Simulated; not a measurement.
# ZrPbO3: a test of stability by relaxation, part 2 of 4

This session takes ZrPbO3 and sets out to break the symmetry and see whether a relaxation comes back and disturb the structure and relax it again.

DFT r2SCAN, scalar-relativistic, plane waves, PAW.

## 5. Relaxation of the disturbed structure

The input, input.yaml:

```yaml
crystal:
  lattice:
    - [4.5456467898, -0.0689242653, -0.1921366339]
    - [-0.0689242653, 4.3989603973, 0.0195402752]
    - [-0.1921366339, 0.0195402752, 3.4351224948]
  atoms:
    - { symbol: Zr, position: [-0.0772988426, -0.0100995641, 0.007209357] }
    - { symbol: Pb, position: [0.4945213263, 0.3289051537, 0.631497684] }
    - { symbol: O, position: [0.5795357157, 0.081423006, 0.028321328] }
    - { symbol: O, position: [-0.0823269275, 0.1436113341, 0.4780227482] }
    - { symbol: O, position: [0.0855687281, 0.4561600704, -0.1450511171] }
basis:
  ecutwfc: 500
kpoints:
  mp_grid: { grid: [6, 6, 6] }
hamiltonian:
  xc: r2scan
scf:
  occupations: { method: gaussian, width: 0.05 }
output:
  forces: true
  stress: true
  eigenvalues: true
relax:
  adjacent_minimum: "off"
  f_tol: 0.01
  max_steps: 80
  cell: { stress_tol: 0.1 }
```

Command:

```sh
> dft run input.yaml --threads 1 --pin off --max-ram 2560MiB --backend cpu --events-out ev --progress --plain --runs-dir out
```

Log:

```text
Warning: RAYON_NUM_THREADS=1 ignored (pool sized by the plan → 1); use --threads N
[... 11 set-up lines as earlier in the session ...]
Crystal: 5 atoms, lattice volume = 68.509 Å³
Basis set: ecut = 500 eV, 1743 PW (Γ), exchange–correlation on 144×144×108 points (64 copies of the dense FFT grid, shifted against one another)
Bands: 27, of which v1, the nominal top of the filled ones, is band 22 counted from 1 (21 counted from 0)
[... 2 set-up lines as earlier in the session ...]
k-points: 112 of 216 (time reversal used)
[... 13 set-up lines as earlier in the session ...]
SCF iter   1: F=—  HF=-17815.756459 eV  |F-HF|=—  |Δ(HF+E_count)|=         —  Δρ=1.88e-2  dr2=3.27e-1  dr2_τ=6.10e-1  ethr=1.77e-3  ⟨swp⟩=6.8  Hψ=15337  notcnv=0
preconditioner: auto → Resta (q_TF=auto, 2.534 Å⁻¹)  ε∞=3.9  [insulator: Δε(μ)=1.391 eV  Ē_g=16.727 eV  σ=0.050 eV  W_gap=1.00  n_scr=18 (ndim 8)  ℏωp=28.3 eV  f_vac=0.045  D(μ)=0.00/eV (n_scr^D=0)  ε∞_Penn≈3.9]
SCF iter   2: F=—  HF=-17815.900957 eV  |F-HF|=—  |Δ(HF+E_count)|=   1.44e-1  Δρ=1.04e-2  dr2=4.08e-2  dr2_τ=1.39e-2  ethr=7.42e-4  ⟨swp⟩=3.7  Hψ=7726  notcnv=0  defer=112
SCF iter   3: F=—  HF=-17815.900030 eV  |F-HF|=—  |Δ(HF+E_count)|=   9.27e-4  Δρ=4.27e-3  dr2=1.19e-2  dr2_τ=1.12e-3  ethr=9.28e-5  ⟨swp⟩=2.6  Hψ=5221  notcnv=0  defer=112
SCF iter   4: F=—  HF=-17815.900516 eV  |F-HF|=—  |Δ(HF+E_count)|=   4.86e-4  Δρ=1.46e-3  dr2=1.17e-3  dr2_τ=1.41e-4  ethr=2.71e-5  ⟨swp⟩=3.0  Hψ=6153  notcnv=0  defer=112
SCF iter   5: F=—  HF=-17815.900696 eV  |F-HF|=—  |Δ(HF+E_count)|=   1.80e-4  Δρ=5.81e-4  dr2=2.22e-4  dr2_τ=3.34e-5  ethr=2.66e-6  ⟨swp⟩=3.0  Hψ=5043  notcnv=0  defer=112
SCF iter   6: F=—  HF=-17815.900705 eV  |F-HF|=—  |Δ(HF+E_count)|=   8.94e-6  Δρ=1.87e-4  dr2=2.18e-5  dr2_τ=2.47e-6  ethr=5.06e-7  ⟨swp⟩=2.4  Hψ=4661  notcnv=0  defer=112
SCF iter   7: F=—  HF=-17815.900713 eV  |F-HF|=—  |Δ(HF+E_count)|=   8.52e-6  Δρ=5.57e-5  dr2=2.05e-6  dr2_τ=1.21e-7  ethr=4.96e-8  ⟨swp⟩=2.7  Hψ=5684  notcnv=0  defer=112
SCF iter   8: F=-17815.900714 eV  HF=-17815.900714 eV  |F-HF|=6.51e-9  |Δ(HF+E_count)|=   8.48e-7  Δρ=1.06e-5  dr2=6.32e-8  dr2_τ=7.22e-9  ethr=2.27e-10  ⟨swp⟩=11.5  Hψ=18644  notcnv=0
SCF 1 converged in 8 iterations: F = -17815.900714 eV  dr2 = 6.32e-8
relax step   1: F+E_penalty+E_count = -17815.90071405 eV  Δ(F+E_penalty+E_count) = +0.000e0 eV  max|allowed force component| = 1.644e1 eV/Å  Δτ_max = 0.0000 Å  P = +76.630 GPa  Ω = 68.509 Å³  (8 SCF iters, dr2 threshold 1.00e-7 eV, accepted)
Crystal: 5 atoms, lattice volume = 73.295 Å³
Basis set: ecut = 500 eV, 1859 PW (Γ), exchange–correlation on 144×144×108 points (64 copies of the dense FFT grid, shifted against one another)
Initial density: handed on by an earlier stage of this run
Initial wavefunctions: those handed on with the density
iter 1 solved again at ethr=1.59e-3 eV; its pass at ethr=3.10e-3 eV (dr2=6.98e-1 eV) is discarded
SCF iter   1: F=—  HF=-17822.186210 eV  |F-HF|=—  |Δ(HF+E_count)|=         —  Δρ=3.55e-2  dr2=7.01e-1  dr2_τ=4.69e0  ethr=1.59e-3  ⟨swp⟩=1.0  Hψ=21862  notcnv=0
preconditioner: auto → Resta (q_TF=auto, 2.506 Å⁻¹)  ε∞=3.8  [insulator: Δε(μ)=1.713 eV  Ē_g=16.657 eV  σ=0.050 eV  W_gap=1.00  n_scr=18 (ndim 8)  ℏωp=28.1 eV  f_vac=0.026  D(μ)=0.00/eV (n_scr^D=0)  ε∞_Penn≈3.8]
SCF iter   2: F=—  HF=-17823.049135 eV  |F-HF|=—  |Δ(HF+E_count)|=   8.63e-1  Δρ=1.50e-2  dr2=1.28e-1  dr2_τ=1.18e-2  ethr=1.59e-3  ⟨swp⟩=2.9  Hψ=5947  notcnv=0
SCF iter   3: F=—  HF=-17823.035799 eV  |F-HF|=—  |Δ(HF+E_count)|=   1.33e-2  Δρ=7.20e-3  dr2=2.79e-2  dr2_τ=4.93e-3  ethr=2.91e-4  ⟨swp⟩=2.9  Hψ=6060  notcnv=0  defer=112
SCF iter   4: F=—  HF=-17823.035892 eV  |F-HF|=—  |Δ(HF+E_count)|=   9.31e-5  Δρ=2.57e-3  dr2=4.76e-3  dr2_τ=7.59e-4  ethr=6.34e-5  ⟨swp⟩=2.1  Hψ=5180  notcnv=0  defer=112
SCF iter   5: F=—  HF=-17823.036054 eV  |F-HF|=—  |Δ(HF+E_count)|=   1.62e-4  Δρ=1.07e-3  dr2=6.22e-4  dr2_τ=6.76e-5  ethr=1.08e-5  ⟨swp⟩=2.1  Hψ=4657  notcnv=0  defer=112
SCF iter   6: F=—  HF=-17823.036270 eV  |F-HF|=—  |Δ(HF+E_count)|=   2.16e-4  Δρ=4.31e-4  dr2=1.25e-4  dr2_τ=1.78e-5  ethr=1.41e-6  ⟨swp⟩=2.1  Hψ=4886  notcnv=0  defer=112
SCF iter   7: F=—  HF=-17823.036265 eV  |F-HF|=—  |Δ(HF+E_count)|=   5.09e-6  Δρ=1.13e-4  dr2=8.41e-6  dr2_τ=8.71e-7  ethr=2.83e-7  ⟨swp⟩=2.0  Hψ=4853  notcnv=0  defer=112
SCF iter   8: F=—  HF=-17823.036269 eV  |F-HF|=—  |Δ(HF+E_count)|=   3.59e-6  Δρ=7.26e-5  dr2=3.06e-6  dr2_τ=4.51e-7  ethr=1.91e-8  ⟨swp⟩=2.0  Hψ=4935  notcnv=0  defer=112
SCF iter   9: F=-17823.036268 eV  HF=-17823.036268 eV  |F-HF|=5.16e-8  |Δ(HF+E_count)|=   2.69e-7  Δρ=1.38e-5  dr2=1.24e-7  dr2_τ=1.06e-8  ethr=1.14e-9  ⟨swp⟩=10.0  Hψ=18117  notcnv=0
SCF 2 converged in 9 iterations: F = -17823.036268 eV  dr2 = 1.24e-7
relax step   2: F+E_penalty+E_count = -17823.03626847 eV  Δ(F+E_penalty+E_count) = -7.136e0 eV  max|allowed force component| = 5.576e0 eV/Å  Δτ_max = 0.1943 Å  P = +24.034 GPa  Ω = 73.295 Å³  energy of the carried Pulay correction = -3.306e-3 eV  (9 SCF iters, dr2 threshold 5.00e-7 eV, accepted)
Crystal: 5 atoms, lattice volume = 73.884 Å³
Basis set: ecut = 500 eV, 1879 PW (Γ), exchange–correlation on 144×144×108 points (64 copies of the dense FFT grid, shifted against one another)
iter 1 solved again at ethr=6.13e-4 eV; its pass at ethr=3.10e-3 eV (dr2=2.70e-1 eV) is discarded
SCF iter   1: F=—  HF=-17825.277584 eV  |F-HF|=—  |Δ(HF+E_count)|=         —  Δρ=2.23e-2  dr2=2.71e-1  dr2_τ=4.65e0  ethr=6.13e-4  ⟨swp⟩=1.3  Hψ=21779  notcnv=0
preconditioner: auto → Resta (q_TF=auto, 2.503 Å⁻¹)  ε∞=3.8  [insulator: Δε(μ)=2.564 eV  Ē_g=16.680 eV  σ=0.050 eV  W_gap=1.00  n_scr=18 (ndim 8)  ℏωp=28.0 eV  f_vac=0.012  D(μ)=0.00/eV (n_scr^D=0)  ε∞_Penn≈3.8]
SCF iter   2: F=—  HF=-17825.671561 eV  |F-HF|=—  |Δ(HF+E_count)|=   3.94e-1  Δρ=1.10e-2  dr2=5.74e-2  dr2_τ=6.58e-3  ethr=6.13e-4  ⟨swp⟩=3.0  Hψ=6331  notcnv=0
SCF iter   3: F=—  HF=-17825.676190 eV  |F-HF|=—  |Δ(HF+E_count)|=   4.63e-3  Δρ=5.02e-3  dr2=1.60e-2  dr2_τ=2.35e-3  ethr=1.30e-4  ⟨swp⟩=2.1  Hψ=5649  notcnv=0  defer=7
SCF iter   4: F=—  HF=-17825.675175 eV  |F-HF|=—  |Δ(HF+E_count)|=   1.01e-3  Δρ=1.47e-3  dr2=1.59e-3  dr2_τ=1.71e-4  ethr=3.63e-5  ⟨swp⟩=2.1  Hψ=5295  notcnv=0  defer=28
SCF iter   5: F=—  HF=-17825.675519 eV  |F-HF|=—  |Δ(HF+E_count)|=   3.44e-4  Δρ=6.99e-4  dr2=2.84e-4  dr2_τ=2.15e-5  ethr=3.61e-6  ⟨swp⟩=2.5  Hψ=5133  notcnv=0  defer=28
SCF iter   6: F=—  HF=-17825.675632 eV  |F-HF|=—  |Δ(HF+E_count)|=   1.13e-4  Δρ=3.82e-4  dr2=9.15e-5  dr2_τ=1.24e-5  ethr=6.45e-7  ⟨swp⟩=2.0  Hψ=4797  notcnv=0  defer=28
SCF iter   7: F=—  HF=-17825.675619 eV  |F-HF|=—  |Δ(HF+E_count)|=   1.36e-5  Δρ=8.49e-5  dr2=4.06e-6  dr2_τ=3.97e-7  ethr=2.08e-7  ⟨swp⟩=2.0  Hψ=4851  notcnv=0  defer=28
SCF iter   8: F=-17825.675621 eV  HF=-17825.675621 eV  |F-HF|=5.99e-8  |Δ(HF+E_count)|=   2.11e-6  Δρ=2.18e-5  dr2=3.29e-7  dr2_τ=3.56e-8  ethr=1.14e-9  ⟨swp⟩=7.5  Hψ=16417  notcnv=0
SCF 3 converged in 8 iterations: F = -17825.675621 eV  dr2 = 3.29e-7
relax step   3: F+E_penalty+E_count = -17825.67562064 eV  Δ(F+E_penalty+E_count) = -2.639e0 eV  max|allowed force component| = 2.445e0 eV/Å  Δτ_max = 0.1948 Å  P = +9.411 GPa  Ω = 73.884 Å³  energy of the carried Pulay correction = -3.698e-3 eV  (8 SCF iters, dr2 threshold 5.00e-7 eV, accepted)
[... from here on, the SCF cycles and remarks between the steps are left out ...]
relax step   4: F+E_penalty+E_count = -17826.82909429 eV  Δ(F+E_penalty+E_count) = -1.153e0 eV  max|allowed force component| = 8.811e-1 eV/Å  Δτ_max = 0.1784 Å  P = +5.621 GPa  Ω = 73.050 Å³  energy of the carried Pulay correction = -3.143e-3 eV  (8 SCF iters, dr2 threshold 5.00e-7 eV, accepted)
relax step   5: F+E_penalty+E_count = -17827.21419438 eV  Δ(F+E_penalty+E_count) = -3.851e-1 eV  max|allowed force component| = 4.115e-1 eV/Å  Δτ_max = 0.1297 Å  P = +1.977 GPa  Ω = 73.377 Å³  energy of the carried Pulay correction = -3.361e-3 eV  (8 SCF iters, dr2 threshold 5.00e-7 eV, accepted)
relax step   6: F+E_penalty+E_count = -17827.32403475 eV  Δ(F+E_penalty+E_count) = -1.098e-1 eV  max|allowed force component| = 1.643e-1 eV/Å  Δτ_max = 0.2000 Å  P = -1.608 GPa  Ω = 73.771 Å³  energy of the carried Pulay correction = -3.623e-3 eV  (8 SCF iters, dr2 threshold 5.00e-7 eV, accepted)
relax step   7: F+E_penalty+E_count = -17827.35048787 eV  Δ(F+E_penalty+E_count) = -2.645e-2 eV  max|allowed force component| = 2.005e-2 eV/Å  Δτ_max = 0.1113 Å  P = +0.333 GPa  Ω = 73.236 Å³  energy of the carried Pulay correction = -3.267e-3 eV  (8 SCF iters, dr2 threshold 5.00e-7 eV, accepted)
relax step   8: F+E_penalty+E_count = -17827.35077366 eV  Δ(F+E_penalty+E_count) = -2.858e-4 eV  max|allowed force component| = 9.003e-3 eV/Å  Δτ_max = 0.0085 Å  P = +0.011 GPa  Ω = 73.372 Å³  energy of the carried Pulay correction = -3.357e-3 eV  (6 SCF iters, dr2 threshold 5.00e-7 eV, accepted)
relax step   9: F+E_penalty+E_count = -17827.38588617 eV  Δ(F+E_penalty+E_count) = -3.511e-2 eV  max|allowed force component| = 8.303e-3 eV/Å  Δτ_max = 0.0000 Å  P = +0.624 GPa  Ω = 73.372 Å³  stress off target by 1.70e0 GPa  SCF on the basis re-selected at this cell (its energy is not comparable with the rows above)  (8 SCF iters)
relax step  10: F+E_penalty+E_count = -17827.38975182 eV  Δ(F+E_penalty+E_count) = -3.866e-3 eV  max|allowed force component| = 6.621e-3 eV/Å  Δτ_max = 0.0128 Å  P = +0.085 GPa  Ω = 73.665 Å³  energy of the carried Pulay correction = -1.343e-4 eV  (6 SCF iters, dr2 threshold 5.00e-7 eV, accepted)
relax step  11: F+E_penalty+E_count = -17827.38989658 eV  Δ(F+E_penalty+E_count) = -1.448e-4 eV  max|allowed force component| = 1.540e-3 eV/Å  Δτ_max = 0.0037 Å  P = +0.004 GPa  Ω = 73.696 Å³  energy of the carried Pulay correction = -1.493e-4 eV  (5 SCF iters, dr2 threshold 1.97e-7 eV, accepted)
iter 1 solved again at ethr=6.30e-8 eV; its pass at ethr=3.10e-3 eV (dr2=2.77e-5 eV) is discarded
SCF iter   1: F=—  HF=-17827.390003 eV  |F-HF|=—  |Δ(HF+E_count)|=         —  Δρ=9.93e-5  dr2=3.68e-7  dr2_τ=5.69e-7  ethr=6.30e-8  ⟨swp⟩=3.9  Hψ=22904  notcnv=0
preconditioner: auto → Resta (q_TF=auto, 2.504 Å⁻¹)  ε∞=3.8  [insulator: Δε(μ)=3.576 eV  Ē_g=16.773 eV  σ=0.050 eV  W_gap=1.00  n_scr=18 (ndim 8)  ℏωp=28.0 eV  f_vac=0.006  D(μ)=0.00/eV (n_scr^D=0)  ε∞_Penn≈3.8]
SCF iter   2: F=—  HF=-17827.390032 eV  |F-HF|=—  |Δ(HF+E_count)|=   2.97e-5  Δρ=5.01e-5  dr2=9.37e-8  dr2_τ=8.59e-7  ethr=8.36e-10  ⟨swp⟩=2.0  Hψ=5056  notcnv=0
SCF iter   3: F=—  HF=-17827.390040 eV  |F-HF|=—  |Δ(HF+E_count)|=   7.20e-6  Δρ=1.45e-5  dr2=2.85e-8  dr2_τ=6.07e-8  ethr=2.13e-10  ⟨swp⟩=2.0  Hψ=4990  notcnv=0
SCF iter   4: F=—  HF=-17827.390040 eV  |F-HF|=—  |Δ(HF+E_count)|=   5.00e-7  Δρ=2.21e-6  dr2=1.34e-9  dr2_τ=1.43e-9  ethr=6.49e-11  ⟨swp⟩=2.0  Hψ=4971  notcnv=0
SCF iter   5: F=—  HF=-17827.390040 eV  |F-HF|=—  |Δ(HF+E_count)|=   1.22e-8  Δρ=7.63e-7  dr2=3.36e-10  dr2_τ=8.67e-11  ethr=3.05e-12  ⟨swp⟩=2.0  Hψ=5204  notcnv=0
SCF iter   6: F=-17827.390040 eV  HF=-17827.390040 eV  |F-HF|=1.46e-11  |Δ(HF+E_count)|=  2.47e-10  Δρ=2.58e-7  dr2=3.38e-11  dr2_τ=8.26e-12  ethr=1.00e-12  ⟨swp⟩=5.9  Hψ=12621  notcnv=0
SCF 12 converged in 6 iterations: F = -17827.390040 eV  dr2 = 3.38e-11
relax step  12: F+E_penalty+E_count = -17827.39004014 eV  Δ(F+E_penalty+E_count) = -1.436e-4 eV  max|allowed force component| = 1.550e-3 eV/Å  Δτ_max = 0.0000 Å  P = +0.001 GPa  Ω = 73.696 Å³  stress off target by 1.44e-2 GPa  SCF on the basis re-selected at this cell (its energy is not comparable with the rows above)  (6 SCF iters)
basis re-selected at this cell: Δ(F+E_penalty+E_count) = -1.436e-4 eV, ΔP = -0.003 GPa vs the last step (what re-selecting the basis moved, of the pressure what is left beyond the Pulay correction that the steps carried, after the strain that the cell walked since its last selection, with what the two solves' SCF thresholds leave and, on support functions, any second-order correction that the steps lacked; it is no measure of the basis error at this ecutwfc). This SCF's stress stands 1.44e-2 GPa from its target on what of the cell is left free (relax.cell.stress_tol is 1.00e-1 GPa) and its largest allowed force component is 1.55e-3 eV/Å (relax.f_tol is 1.00e-2 eV/Å): within both
SCF converged after 6 iterations
Free energy (F): -17827.390040 eV
Harris-Foulkes:  -17827.390040 eV  (|F-HF|=1.46e-11)
Internal energy: -17827.390040 eV  (E = F + TS)
E sigma→0 (E₀):  -17827.390040 eV
Fermi energy:    10.693978 eV
--- Per-component energies (eV) ---
  E_band       = -175.176692
  E_kinetic    = 1150.288230
  E_local      = -2680.638284  (includes V_loc(G=0)·N_el)
  E_nonlocal   = 568.234637
  E_hartree    = 974.345502
  E_xc         = -587.555565
  E_vxc        = -677.453961  (∫ρ·V_xc dr)
  E_paw        = -13880.149191  (= ΣΔE_a)
  E_vpaw       = -527.771465  (= ΣTr[D̂ρ^β])
  E_aug_tail   = 0.003048  (compensation charges beyond the density's cutoff)
  E_vtau       = 43.470191  (kinetic-family band-sum trace: ∫τ·v_τ [+ j·A + Jᵃ·Aᵃ] dr)
  E_ewald      = -3372.623356
  E_core_change = 0.704938  (= ΣΔE_core)
  E_smearing   = -0.000000  (= −TS)
  E_closure    = 0.000000  (closes the sum)
  Σ components = -17827.390040   (vs F -17827.390040, Δ=0.00e0)
--- Forces (eV/Å), atoms counted from 1 ---
  atom   1  Zr     0.00122956     0.00154663    -0.00029872
  atom   2  Pb     0.00000855     0.00008915     0.00023933
  atom   3  O     -0.00000955    -0.00068971     0.00031760
  atom   4  O     -0.00060391    -0.00046703    -0.00043038
  atom   5  O     -0.00064128    -0.00049561     0.00018862
  max |Σ_I F_I| component: 1.66e-5 eV/Å
--- Stress (GPa, compression-positive) ---
       -0.004710      -0.002861      -0.001246
       -0.002861      -0.006287      -0.003155
       -0.001247      -0.003155       0.013891
  P = ⅓ Tr σ = 0.0010 GPa (0.010 kbar)
--- Band table (eV; the first three rows and the last of 112) ---
  k-point 0: bands = ["-39.9709", "-17.4135", "-17.4132", "-17.3939", "-9.1917", "-8.6158", "-8.6129", "-6.8565", "-6.8564", "-6.7743", "-6.6089", "-6.6085", "3.0218", "6.1988", "6.2413", "6.2423", "7.4790", "7.4802", "7.6176", "7.8215", "8.0085", "8.0114", "13.2617", "13.2661", "13.7083", "15.3951", "15.3997"]
  k-point 1: bands = ["-39.9700", "-17.4783", "-17.4121", "-17.3952", "-9.0917", "-8.6139", "-8.4816", "-6.8600", "-6.8506", "-6.7723", "-6.6030", "-6.5988", "2.7680", "6.0798", "6.2250", "6.2344", "7.3660", "7.4226", "7.5938", "7.6597", "7.9624", "8.0613", "13.2937", "13.6647", "13.7603", "14.6984", "15.5631"]
  k-point 2: bands = ["-39.9684", "-17.6077", "-17.4093", "-17.3926", "-8.9637", "-8.6162", "-8.1350", "-6.8649", "-6.8376", "-6.7660", "-6.5935", "-6.5719", "2.3529", "5.4219", "6.1119", "6.1900", "7.1569", "7.1660", "7.4697", "7.7014", "8.0988", "8.4182", "13.1984", "13.4756", "14.2523", "14.3952", "15.9305"]
  k-point 111: bands = ["-39.9609", "-17.6555", "-17.6551", "-17.6406", "-7.9987", "-7.9973", "-7.9862", "-6.7899", "-6.7898", "-6.6159", "-6.3464", "-6.3461", "2.2735", "4.4816", "4.4838", "5.0418", "5.0448", "5.0541", "6.0665", "8.5013", "8.5019", "8.7435", "15.3809", "15.5064", "15.5075", "16.0040", "16.0050"]
--- Relaxed structure (10 steps of the walk, 10 accepted, 2 SCFs on fresh bases) ---
  F+E_penalty+E_count = -17827.39004014 eV   max|allowed force component| = 1.550e-3 eV/Å   (the final SCF, on the basis selected at the relaxed cell)
  cell:  # Å, volume = 73.6964 Å³
    - [4.193002010684009, 0.0216059983638741, -0.02314336359220423]
    - [0.01986993728330718, 4.193144720320023, -0.022274893120141956]
    - [-0.017723547328282574, -0.01853443055035792, 4.191912097339151]
  atoms:
    - { symbol: Zr, position: [-0.010846718887141544, -0.010863360348530414, 0.010723492557212388] }
    - { symbol: Pb, position: [0.4356582904658476, 0.435643127426063, 0.5641402785548977] }
    - { symbol: O, position: [0.5076481751477777, 0.033779554795346084, -0.033636126887912114] }
    - { symbol: O, position: [0.033777281517167405, 0.033782501359786936, 0.49240443993038013] }
    - { symbol: O, position: [0.033762971756348716, 0.5076581768673344, -0.03363208405457855] }
```

Run time: 5.2 min. Hardware: 1 thread of Intel Xeon 6975P-C (Granite Rapids), shared host; peak memory 0.67 GiB.

Relaxation path:

| step | energy from step 1 (eV/cell) | largest force component (eV/Å) | pressure (GPa) | volume (Å³) |
| --- | --- | --- | --- | --- |
| 1 | 0.0000 | 16.4367 | 76.63 | 68.51 |
| 2 | -7.1356 | 5.5761 | 24.03 | 73.30 |
| 3 | -9.7749 | 2.4451 | 9.41 | 73.88 |
| 4 | -10.9284 | 0.8811 | 5.62 | 73.05 |
| 5 | -11.3135 | 0.4115 | 1.98 | 73.38 |
| 6 | -11.4233 | 0.1643 | -1.61 | 73.77 |
| 7 | -11.4498 | 0.0200 | 0.33 | 73.24 |
| 8 | -11.4501 | 0.0090 | 0.01 | 73.37 |
| 9 | -11.4852 | 0.0083 | 0.62 | 73.37 |
| 10 | -11.4890 | 0.0066 | 0.09 | 73.66 |
| 11 | -11.4892 | 0.0015 | 0.00 | 73.70 |
| 12 | -11.4893 | 0.0015 | 0.00 | 73.70 |

Step 1 is the start. Steps 9, 12 each repeat the geometry before them on a plane-wave basis chosen anew, so the energy can jump there without any move.

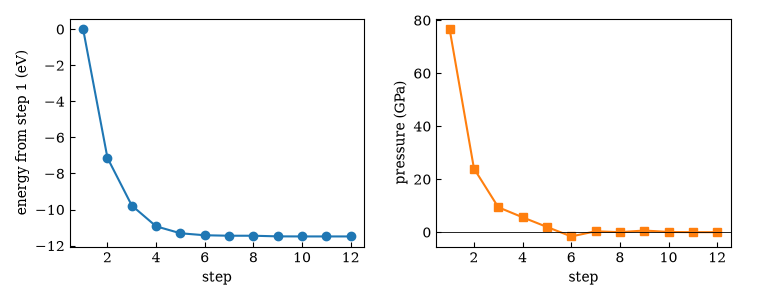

Energy and pressure along the relaxation.

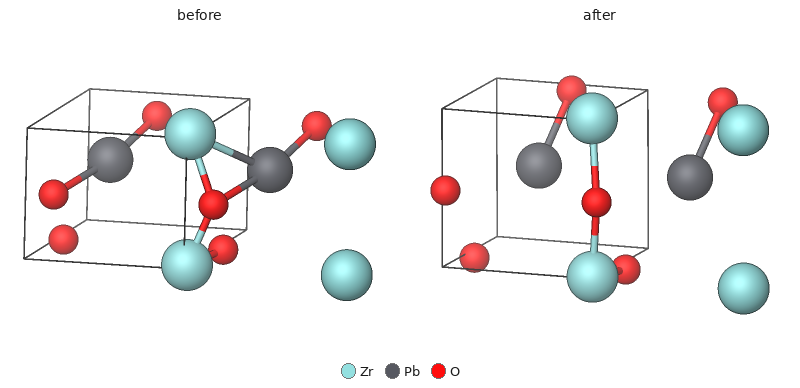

Before and after, at one scale.

|  | before | after | change |
| --- | --- | --- | --- |
| a (Å) | 4.550 | 4.193 | -7.8 % |
| b (Å) | 4.400 | 4.193 | -4.7 % |
| c (Å) | 3.441 | 4.192 | +21.8 % |
| α (°) | 89.37 | 90.56 | +1.3 % |
| β (°) | 95.63 | 90.56 | -5.3 % |
| γ (°) | 91.78 | 89.43 | -2.6 % |
| volume (Å³/atom) | 13.70 | 14.74 | +7.6 % |
| shortest distance (Å) | 1.633 | 2.033 | +24.5 % |
| space group (0.01 Å) | P1 | R3m | changed |

## 6. Breaking the symmetry

All atoms moved at random, sigma 0.1 Å a component, cell strained at random, sigma 0.03. Displacements in the unstrained cell, with the mean shift removed:

| atom | ux (Å) | uy (Å) | uz (Å) |
| --- | --- | --- | --- |
| Zr1 | -0.201 | 0.016 | 0.063 |
| Pb2 | 0.013 | 0.087 | -0.013 |
| O3 | 0.063 | 0.152 | -0.010 |
| O4 | 0.094 | -0.162 | -0.054 |
| O5 | 0.031 | -0.093 | 0.015 |

Strain (xx, yy, zz, yz, xz, xy; engineering shear): (0.0074, 0.0483, -0.0421, -0.0438, 0.0992, 0.0387).

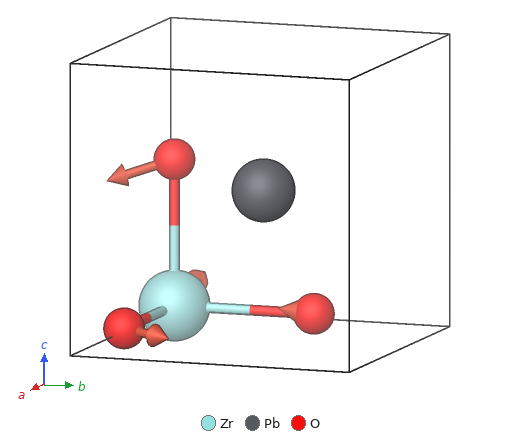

The displacements as arrows, enlarged. Each atom of the cell is drawn once.

(Part 2 of 4 ends here.)
